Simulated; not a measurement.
## Y (P6_3/mmc, 2 atoms in the cell): optical mode 2 B1g against strain, fitted and tested on a withheld row

System: Y (P6_3/mmc, 2 atoms in the cell), 2 Y in the cell. From the study “Y (P6_3/mmc, 2 atoms in the cell) under biaxial strain in the (0001) plane, that of a and b”.

Method: DFT LDA, scalar-relativistic, plane waves, PAW; PAW set soft_1. Settings shared by all rows: cutoff 420 eV, 15×15×8 k-mesh. These are harmonic frequencies at zero temperature: anharmonic shifts, linewidths and thermal expansion are left out. The PAW files were made for PBE; the program adapts parts of them to the functional of the run, but their partial waves stay those of PBE, an approximation that was not tested in this session. Only the zone centre was solved, so an instability at another wavevector cannot show here.

Optical modes are counted from below at rest and tracked from member to member by their patterns, and modes that stay within 0.3 cm⁻¹ of each other stand once; labels, where given, are those at rest; the edges not held and the atoms are relaxed in each cell; all runs use 15×15×8 k points and Methfessel-Paxton smearing of 0.2 eV.

Results; the value marked ? is withheld:

```tsv
strain (%)	optical mode 2 B1g (cm⁻¹)
-4	129.16
-3	133.26
-2	139.00
-1	?
0	153.05
1	159.25
2	164.11
3	167.62
4	170.09
```

Fit the rows given and predict the optical mode 2 B1g at strain = -1 %.

**Law.** A mode that keeps its pattern shifts smoothly with strain, linearly at first; a cubic holds the slope and its change. In symbols, ω = c0 + c1 x + c2 x² + c3 x³, x in %, with optical mode 2 B1g in cm⁻¹.

**Fit.** Least squares on 8 rows gives c0 = 152.624, c1 = 6.642, c2 = -0.20329 and c3 = -0.096221.

```tsv
strain (%)	computed	fit	computed − fit
-4	129.16	128.962	0.198
-3	133.26	133.466	-0.206
-2	139.00	139.297	-0.297
0	153.05	152.624	0.426
1	159.25	158.966	0.284
2	164.11	164.325	-0.215
3	167.62	168.122	-0.502
4	170.09	169.781	0.309
```

At zero strain the mode shifts by 6.64 cm⁻¹, or 4.35 %, for each percent of strain.

**Prediction.** At strain = -1 % the law predicts 145.875 cm⁻¹. The computed value is 145.92 cm⁻¹, 0.045 above the prediction (under 0.1 % of it). The row lies between fitted rows, so this is an interpolation. The miss is smaller than the rms residual of the fit, 0.321.

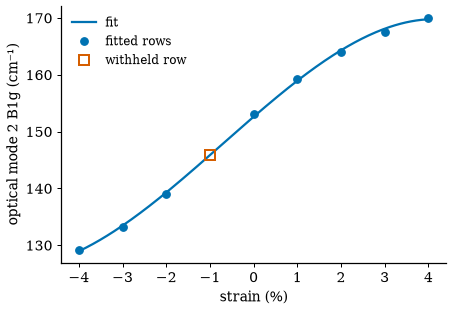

The rows, the fitted law and the withheld row.

Measured cost of this study's runs, whether or not they are used above (LDA, Y, 2 atoms, k-mesh 15×15×8, cutoff 420 eV), all on 4 threads of AMD EPYC (Zen 3), shared host:

| run | runs | wall time |
| --- | --- | --- |
| cell relaxation | 11 | 7 to 16 s each |
| DFPT phonons | 9 | 31 to 43 s each |

[Logs are printed without paths, hosts, clocks, repeated set-up lines and the standing remarks that a program may print on its own settings, such as how far it seeks lower states.]

[Hosts, paths, dates, database ids (printed as entryN), source tags and the programs' standing remarks are cut or masked in the printed files.]
